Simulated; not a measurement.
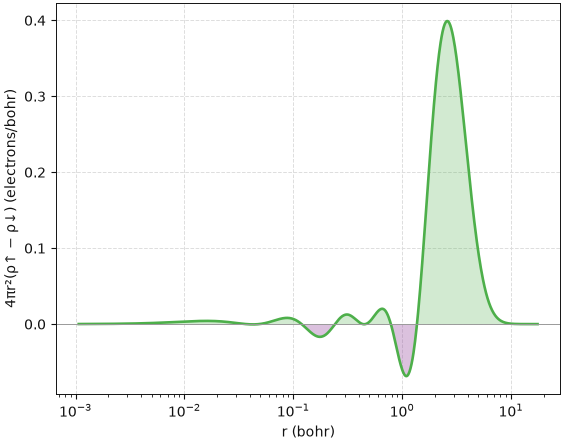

A free Ag atom; electrons: [Kr] 4d10 5s1 (high spin). Theory: non-relativistic Kohn-Sham, BP86, spin-polarised, spherical densities, point nucleus (computed with the in-house radial solver).

The plot shows the radial spin density.

Describe it and give its main numbers.

Answer. The curve integrates to 1 unpaired electron, held by 5s (+1). Its largest value, 0.399 electrons/bohr, lies near r = 2.6 bohr. Regions of the opposite sign hold 0.026 electrons in all, from the polarisation of filled shells. At the nucleus the spin density is 7.26 bohr⁻³.

Time and hardware: the run behind this took 0.19 s of wall time on one thread (processor not recorded).
